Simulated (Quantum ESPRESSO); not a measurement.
## Fe4N: energy against a fixed spin moment

Aim: the energy of Fe4N as a function of the total spin moment of its primitive cell.

Calculated with Quantum ESPRESSO 7.5; PBEsol; plane waves with GBRV 1.5 PBEsol potentials, no spin-orbit coupling.

## 1. Starting point

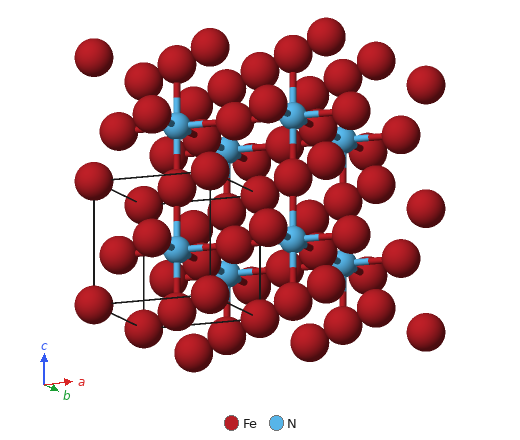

Start, viewed from a free direction; iron red, nitrogen blue. 2×2×2 cells are drawn. Some periodic images of atoms are drawn too.

Coordinates:

```cif
data_structure
_symmetry_space_group_name_H-M 'P 1'
_symmetry_Int_Tables_number 1
_cell_length_a 3.6737
_cell_length_b 3.6737
_cell_length_c 3.6737
_cell_angle_alpha 90.000
_cell_angle_beta 90.000
_cell_angle_gamma 90.000
_cell_volume 49.58
loop_
_atom_site_label
_atom_site_type_symbol
_atom_site_fract_x
_atom_site_fract_y
_atom_site_fract_z
_atom_site_occupancy
Fe1 Fe 0.00000 0.50000 0.50000 1
Fe2 Fe 0.50000 0.50000 0.00000 1
Fe3 Fe 0.50000 0.00000 0.50000 1
Fe4 Fe 0.00000 0.00000 0.00000 1
N5 N 0.50000 0.50000 0.50000 1
```

The cell comes from Materials Project 2023-11-01, a database of computed structures, and need not be the stable phase.

## 2. No moment imposed

File pw.in:

```
&CONTROL
  calculation = 'scf'
  prefix = 'pwscf'
  outdir = './tmp'
  pseudo_dir = './pseudo'
  disk_io = 'nowf'
/
&SYSTEM
  ibrav = 0
  celldm(1) = 8
  nat = 5
  ntyp = 2
  ecutwfc = 40
  ecutrho = 280
  nbnd = 51
  occupations = 'smearing'
  smearing = 'fd'
  degauss = 0.00367493
  nspin = 2
  starting_magnetization(1) = 0.175
  starting_magnetization(2) = 0
/
&ELECTRONS
  conv_thr = 1d-08
  electron_maxstep = 150
  mixing_beta = 0.3
/
ATOMIC_SPECIES
Fe     55.8450 fe_pbesol_v1.5.uspp.F.UPF
N      14.0070 n_pbesol_v1.2.uspp.F.UPF
CELL_PARAMETERS alat
   0.8677794801790    0.0000000000000    0.0000000000000
   0.0000000000000    0.8677794801790    0.0000000000000
   0.0000000000000    0.0000000000000    0.8677794801790
ATOMIC_POSITIONS crystal
Fe      0.0000000000    0.5000000000    0.5000000000
Fe      0.5000000000    0.5000000000    0.0000000000
Fe      0.5000000000    0.0000000000    0.5000000000
Fe      0.0000000000    0.0000000000    0.0000000000
N       0.5000000000    0.5000000000    0.5000000000
K_POINTS automatic
8 8 8 0 0 0
```

Run with:

```bash
$ OMP_NUM_THREADS=1 mpirun -n 2 pw.x -nk 2 -in pw.in > pw.out
```

The log of the run:

```text
Program PWSCF v.7.5 starts

     Message from routine setup:
     using ibrav=0 with symmetry is DISCOURAGED, use correct ibrav instead

     K-points division:     npool     =       2
     Subspace diagonalization in iterative solution of the eigenvalue problem:

     G-vector sticks info
     --------------------
     sticks:   dense  smooth     PW     G-vecs:    dense   smooth      PW
     Sum        1085     609    193                26529    11459    2007

     Using Slab Decomposition

     bravais-lattice index     =            0
     lattice parameter (alat)  =       8.0000  a.u.
     unit-cell volume          =     334.5785 (a.u.)^3
     number of atoms/cell      =            5
     number of atomic types    =            2
     number of electrons       =        69.00
     number of Kohn-Sham states=           51
     kinetic-energy cutoff     =      40.0000  Ry
     charge density cutoff     =     280.0000  Ry
     scf convergence threshold =      1.0E-08
     mixing beta               =       0.3000
     number of iterations used =            8  plain     mixing
     Exchange-correlation= SLA  PW   PSX  PSC
                           (   1   4  10   8   0   0   0)

     celldm(1)=   8.000000  celldm(2)=   0.000000  celldm(3)=   0.000000
     celldm(4)=   0.000000  celldm(5)=   0.000000  celldm(6)=   0.000000

     crystal axes: (cart. coord. in units of alat)
               a(1) = (   0.867779   0.000000   0.000000 )
               a(2) = (   0.000000   0.867779   0.000000 )
               a(3) = (   0.000000   0.000000   0.867779 )

     reciprocal axes: (cart. coord. in units 2 pi/alat)
               b(1) = (  1.152366  0.000000  0.000000 )
               b(2) = (  0.000000  1.152366  0.000000 )
               b(3) = (  0.000000  0.000000  1.152366 )

     PseudoPot. # 1 for Fe read from file:
     fe_pbesol_v1.5.uspp.F.UPF
     Pseudo is Ultrasoft + core correction, Zval = 16.0
     Generated by new atomic code, or converted to UPF format
     Using radial grid of  861 points,  6 beta functions with:
                l(1) =   0
                l(2) =   0
                l(3) =   1
                l(4) =   1
                l(5) =   2
                l(6) =   2
     Q(r) pseudized with  8 coefficients,  rinner =    1.000   1.000   1.000
                                                       1.000   1.000

     PseudoPot. # 2 for N  read from file:
     n_pbesol_v1.2.uspp.F.UPF
     Pseudo is Ultrasoft + core correction, Zval =  5.0
     Generated by new atomic code, or converted to UPF format
     Using radial grid of  729 points,  4 beta functions with:
                l(1) =   0
                l(2) =   0
                l(3) =   1
                l(4) =   1
     Q(r) pseudized with  8 coefficients,  rinner =    0.900   0.900   0.900

     atomic species   valence    mass     pseudopotential
     Fe               16.00    55.84500     Fe( 1.00)
     N                 5.00    14.00700     N ( 1.00)

     Starting magnetic structure
     atomic species   magnetization
     Fe              0.175
     N               0.000

     48 Sym. Ops., with inversion, found

   Cartesian axes

     site n.     atom                  positions (alat units)
         1        Fe     tau(   1) = (   0.0000000   0.4338897   0.4338897  )
         2        Fe     tau(   2) = (   0.4338897   0.4338897   0.0000000  )
         3        Fe     tau(   3) = (   0.4338897   0.0000000   0.4338897  )
         4        Fe     tau(   4) = (   0.0000000   0.0000000   0.0000000  )
         5        N      tau(   5) = (   0.4338897   0.4338897   0.4338897  )

     number of k points=    35  Fermi-Dirac smearing, width (Ry)=  0.0037
                       cart. coord. in units 2pi/alat
        k(    1) = (   0.0000000   0.0000000   0.0000000), wk =   0.0019531
        k(    2) = (   0.0000000   0.0000000   0.1440458), wk =   0.0117188
        k(    3) = (   0.0000000   0.0000000   0.2880916), wk =   0.0117188
        k(    4) = (   0.0000000   0.0000000   0.4321374), wk =   0.0117188
        k(    5) = (   0.0000000   0.0000000  -0.5761832), wk =   0.0058594
        [... 30 further k-points ...]

     Dense  grid:    26529 G-vectors     FFT dimensions: (  40,  40,  40)

     Smooth grid:    11459 G-vectors     FFT dimensions: (  27,  27,  27)

     Check: negative core charge=   -0.000061
     Generating pointlists ...
     new r_m :   0.1790 (alat units)  1.4318 (a.u.) for type    1
     new r_m :   0.1790 (alat units)  1.4318 (a.u.) for type    2

     Initial potential from superposition of free atoms

     starting charge      65.0000, renormalised to      69.0000
     Starting wfcs are   56 randomized atomic wfcs

     Self-consistent Calculation

     iteration #  1     ecut=    40.00 Ry     beta= 0.30
     Davidson diagonalization with overlap
     ethr =  1.00E-02,  avg # of iterations =  3.5

     total energy              =   -1018.72306496 Ry
     estimated scf accuracy    <       9.11661200 Ry

     total magnetization       =     6.42 Bohr mag/cell
     absolute magnetization    =     6.59 Bohr mag/cell

     iteration #  2     ecut=    40.00 Ry     beta= 0.30
     Davidson diagonalization with overlap
     ethr =  1.00E-02,  avg # of iterations =  2.0

     total energy              =   -1017.52114387 Ry
     estimated scf accuracy    <      26.49680788 Ry

     total magnetization       =     2.48 Bohr mag/cell
     absolute magnetization    =     2.65 Bohr mag/cell

     iteration #  3     ecut=    40.00 Ry     beta= 0.30
     Davidson diagonalization with overlap
     ethr =  1.00E-02,  avg # of iterations =  2.0

     total energy              =   -1020.66069346 Ry
     estimated scf accuracy    <      13.21625103 Ry

     total magnetization       =     6.52 Bohr mag/cell
     absolute magnetization    =     6.97 Bohr mag/cell

     [... further iterations left out ...]

     iteration # 18     ecut=    40.00 Ry     beta= 0.30
     Davidson diagonalization with overlap
     ethr =  3.93E-08,  avg # of iterations =  1.4

     total energy              =   -1020.91788332 Ry
     estimated scf accuracy    <       0.00000031 Ry

     total magnetization       =     8.00 Bohr mag/cell
     absolute magnetization    =     8.33 Bohr mag/cell

     iteration # 19     ecut=    40.00 Ry     beta= 0.30
     Davidson diagonalization with overlap
     ethr =  4.53E-10,  avg # of iterations =  2.1

     total energy              =   -1020.91788339 Ry
     estimated scf accuracy    <       0.00000031 Ry

     total magnetization       =     8.00 Bohr mag/cell
     absolute magnetization    =     8.33 Bohr mag/cell

     iteration # 20     ecut=    40.00 Ry     beta= 0.30
     Davidson diagonalization with overlap
     ethr =  4.53E-10,  avg # of iterations =  1.8

     total energy              =   -1020.91788359 Ry
     estimated scf accuracy    <       0.00000001 Ry

     total magnetization       =     8.00 Bohr mag/cell
     absolute magnetization    =     8.32 Bohr mag/cell

     iteration # 21     ecut=    40.00 Ry     beta= 0.30
     Davidson diagonalization with overlap
     ethr =  1.82E-11,  avg # of iterations =  2.2

     Magnetic moment per site  (integrated on atomic sphere of radius R)
     atom   1 (R=0.179)  charge= 12.8224  magn=  1.5727
     atom   2 (R=0.179)  charge= 12.8224  magn=  1.5727
     atom   3 (R=0.179)  charge= 12.8224  magn=  1.5727
     atom   4 (R=0.179)  charge= 12.7598  magn=  2.6712
     atom   5 (R=0.179)  charge=  4.0776  magn= -0.0095

     End of self-consistent calculation

     [... lines left out ...]
     the Fermi energy is    18.5373 ev

!    total energy              =   -1020.91788362 Ry
     estimated scf accuracy    <          3.4E-09 Ry
     smearing contrib. (-TS)   =      -0.00403432 Ry
     internal energy E=F+TS    =   -1020.91384929 Ry

     The total energy is F=E-TS. E is the sum of the following terms:
     one-electron contribution =    -461.86237220 Ry
     hartree contribution      =     273.88110364 Ry
     xc contribution           =    -121.31912143 Ry
     ewald contribution        =    -711.61345931 Ry

     total magnetization       =     7.99 Bohr mag/cell
     absolute magnetization    =     8.32 Bohr mag/cell

     convergence has been achieved in  21 iterations

=------------------------------------------------------------------------------=
   JOB DONE.
=------------------------------------------------------------------------------=
```

Run time: 64 s. Hardware: 2 MPI ranks of Arm Neoverse V2, shared host; peak memory 0.25 GiB; 2.1 min of CPU time.

Spin moment in the atom's sphere by atom:

```csv
atom,spin moment in the atom's sphere (μB)
Fe1,1.57
Fe2,1.57
Fe3,1.57
Fe4,2.67
N5,-0.01
```

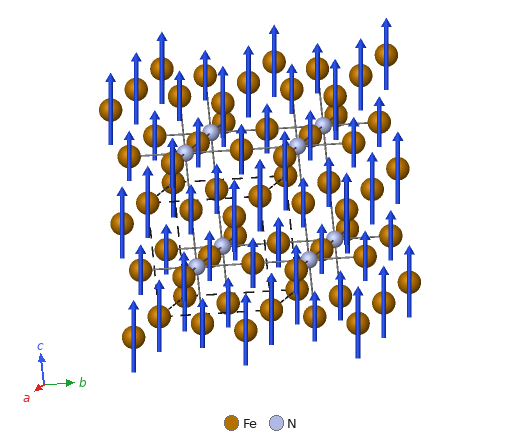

Spin moment in the atom's sphere as arrows, the longest 2.67 μB. Up and down stand for the sign. Arrows give size and sign along the axis of quantisation, drawn up and down the page. 2×2×2 cells are drawn. Some periodic images of atoms are drawn too.

Numbers from this step:

| Quantity | Value |
| --- | --- |
| smearing term TS | 0.05489 eV |
| magnetization | 7.994 μB |
| absolute magnetization | 8.322 μB |
| final state | ferromagnetic |

## 3. Moment fixed at 0 μB

The two spin channels are filled to separate Fermi energies, so that the total moment meets the target. Half of the up one less the down one is the slope dE/dM.

Changes to pw.in since step 2:

```diff
@@ -19,4 +19,5 @@
   nspin = 2
-  starting_magnetization(1) = 0.175
+  starting_magnetization(1) = 0.0088
   starting_magnetization(2) = 0
+  tot_magnetization = 0
 /
```

The log of the run:

```text
     [... lines left out ...]
Program PWSCF v.7.5 starts
     [... lines left out ...]
     number of atoms/cell      =            5
     [... lines left out ...]
     number of electrons       =        69.00 (up:  34.50, down:  34.50)
     number of Kohn-Sham states=           51
     kinetic-energy cutoff     =      40.0000  Ry
     charge density cutoff     =     280.0000  Ry
     scf convergence threshold =      1.0E-08
     [... lines left out ...]
     48 Sym. Ops., with inversion, found
     [... lines left out ...]
     number of k points=    35  Fermi-Dirac smearing, width (Ry)=  0.0037
     [... lines left out ...]
     iteration # 18     ecut=    40.00 Ry     beta= 0.30
     [... lines left out ...]
     Magnetic moment per site  (integrated on atomic sphere of radius R)
     atom   1 (R=0.179)  charge= 12.8019  magn=  0.0001
     atom   2 (R=0.179)  charge= 12.8019  magn=  0.0001
     atom   3 (R=0.179)  charge= 12.8019  magn=  0.0001
     atom   4 (R=0.179)  charge= 12.7731  magn= -0.0000
     atom   5 (R=0.179)  charge=  4.0693  magn= -0.0001
     [... lines left out ...]
     the spin up/dw Fermi energies are    18.4180   18.4181 ev
!    total energy              =   -1020.83420849 Ry
     estimated scf accuracy    <          5.1E-09 Ry
     smearing contrib. (-TS)   =      -0.00670587 Ry
     [... lines left out ...]
     total magnetization       =     0.00 Bohr mag/cell
     absolute magnetization    =     0.00 Bohr mag/cell
     convergence has been achieved in  18 iterations
```

Wall time 55 s (2 MPI ranks); peak memory 0.25 GiB.

This step gave:

| Property | Result |
| --- | --- |
| magnetization | 0 μB |
| absolute magnetization | 0 μB |
| half the difference of the two Fermi energies | 0 meV |
| largest moment | 0 μB |

## 4. Moment fixed at 1.079 μB

Changes to pw.in since step 3:

```diff
@@ -19,5 +19,5 @@
   nspin = 2
-  starting_magnetization(1) = 0.0088
+  starting_magnetization(1) = 0.0169
   starting_magnetization(2) = 0
-  tot_magnetization = 0
+  tot_magnetization = 1.079
 /
```

The log of the run:

```text
     [... lines left out ...]
Program PWSCF v.7.5 starts
     [... lines left out ...]
     number of atoms/cell      =            5
     [... lines left out ...]
     number of electrons       =        69.00 (up:  35.04, down:  33.96)
     number of Kohn-Sham states=           51
     kinetic-energy cutoff     =      40.0000  Ry
     charge density cutoff     =     280.0000  Ry
     scf convergence threshold =      1.0E-08
     [... lines left out ...]
     48 Sym. Ops., with inversion, found
     [... lines left out ...]
     number of k points=    35  Fermi-Dirac smearing, width (Ry)=  0.0037
     [... lines left out ...]
     iteration # 20     ecut=    40.00 Ry     beta= 0.30
     [... lines left out ...]
     Magnetic moment per site  (integrated on atomic sphere of radius R)
     atom   1 (R=0.179)  charge= 12.8027  magn=  0.3666
     atom   2 (R=0.179)  charge= 12.8027  magn=  0.3666
     atom   3 (R=0.179)  charge= 12.8027  magn=  0.3666
     atom   4 (R=0.179)  charge= 12.7726  magn= -0.0351
     atom   5 (R=0.179)  charge=  4.0696  magn= -0.0142
     [... lines left out ...]
     the spin up/dw Fermi energies are    18.3814   18.4422 ev
!    total energy              =   -1020.83540768 Ry
     estimated scf accuracy    <          8.8E-10 Ry
     smearing contrib. (-TS)   =      -0.00695272 Ry
     [... lines left out ...]
     total magnetization       =     1.08 Bohr mag/cell
     absolute magnetization    =     1.36 Bohr mag/cell
     convergence has been achieved in  20 iterations
```

Run time: 61 s. Hardware: 2 MPI ranks; peak memory 0.25 GiB; 2 min of CPU time.

Spin moment in the atom's sphere by atom:

```csv
atom,spin moment in the atom's sphere (μB)
Fe1,0.367
Fe2,0.367
Fe3,0.367
Fe4,-0.035
N5,-0.014
```

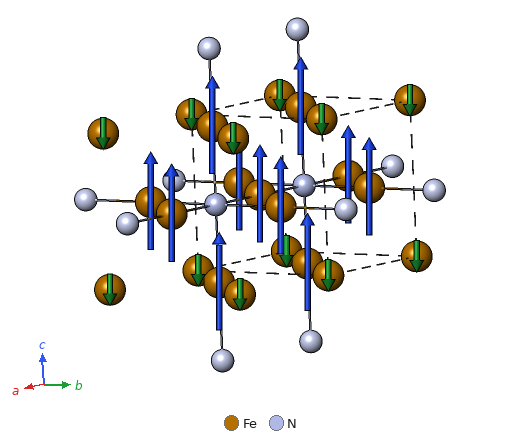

Spin moment in the atom's sphere as arrows, the longest 0.367 μB. Up and down stand for the sign. Arrows give size and sign along the axis of quantisation, drawn up and down the page. Each arrow also spans its atom, so small moments look longer than they are. The two directions have two colours. 2×1×1 cells are drawn. Some periodic images of atoms are drawn too.

This step gave:

- magnetization: 1.079 μB
- absolute magnetization: 1.364 μB
- half the difference of the two Fermi energies: -30.4 meV

## 5. Moment fixed at 2.158 μB

Changes to pw.in since step 4:

```diff
@@ -19,5 +19,5 @@
   nspin = 2
-  starting_magnetization(1) = 0.0169
+  starting_magnetization(1) = 0.0337
   starting_magnetization(2) = 0
-  tot_magnetization = 1.079
+  tot_magnetization = 2.158
 /
```

The log of the run:

```text
     [... lines left out ...]
Program PWSCF v.7.5 starts
     [... lines left out ...]
     number of atoms/cell      =            5
     [... lines left out ...]
     number of electrons       =        69.00 (up:  35.58, down:  33.42)
     number of Kohn-Sham states=           51
     kinetic-energy cutoff     =      40.0000  Ry
     charge density cutoff     =     280.0000  Ry
     scf convergence threshold =      1.0E-08
     [... lines left out ...]
     48 Sym. Ops., with inversion, found
     [... lines left out ...]
     number of k points=    35  Fermi-Dirac smearing, width (Ry)=  0.0037
     [... lines left out ...]
     iteration # 22     ecut=    40.00 Ry     beta= 0.30
     [... lines left out ...]
     Magnetic moment per site  (integrated on atomic sphere of radius R)
     atom   1 (R=0.179)  charge= 12.8043  magn=  0.7422
     atom   2 (R=0.179)  charge= 12.8043  magn=  0.7422
     atom   3 (R=0.179)  charge= 12.8043  magn=  0.7422
     atom   4 (R=0.179)  charge= 12.7728  magn= -0.1036
     atom   5 (R=0.179)  charge=  4.0715  magn= -0.0266
     [... lines left out ...]
     the spin up/dw Fermi energies are    18.3590   18.4638 ev
!    total energy              =   -1020.83909877 Ry
     estimated scf accuracy    <          9.2E-09 Ry
     smearing contrib. (-TS)   =      -0.00621885 Ry
     [... lines left out ...]
     total magnetization       =     2.16 Bohr mag/cell
     absolute magnetization    =     2.76 Bohr mag/cell
     convergence has been achieved in  22 iterations
```

Wall time 67 s (2 MPI ranks); peak memory 0.25 GiB; 2.2 min of CPU time.

Read from the output:

| Property | Result |
| --- | --- |
| magnetization | 2.158 μB |
| absolute magnetization | 2.758 μB |
| half the difference of the two Fermi energies | -52.4 meV |
| largest moment | 0.7422 μB |

(Part 1 of 2 ends here.)

[Logs and program files are shortened in this print: banners, set-up blocks, solver, clock and traceback lines can be left out without a mark of their own.]

[Logs are printed without paths, hosts, clocks, repeated set-up lines and the standing remarks that a program may print on its own settings, such as how far it seeks lower states.]

[Hosts, paths, dates, database ids (printed as entryN), source tags and the programs' standing remarks are cut or masked in the printed files.]

[Where a cell is said to come from a database of computed structures, the database is the Materials Project.]
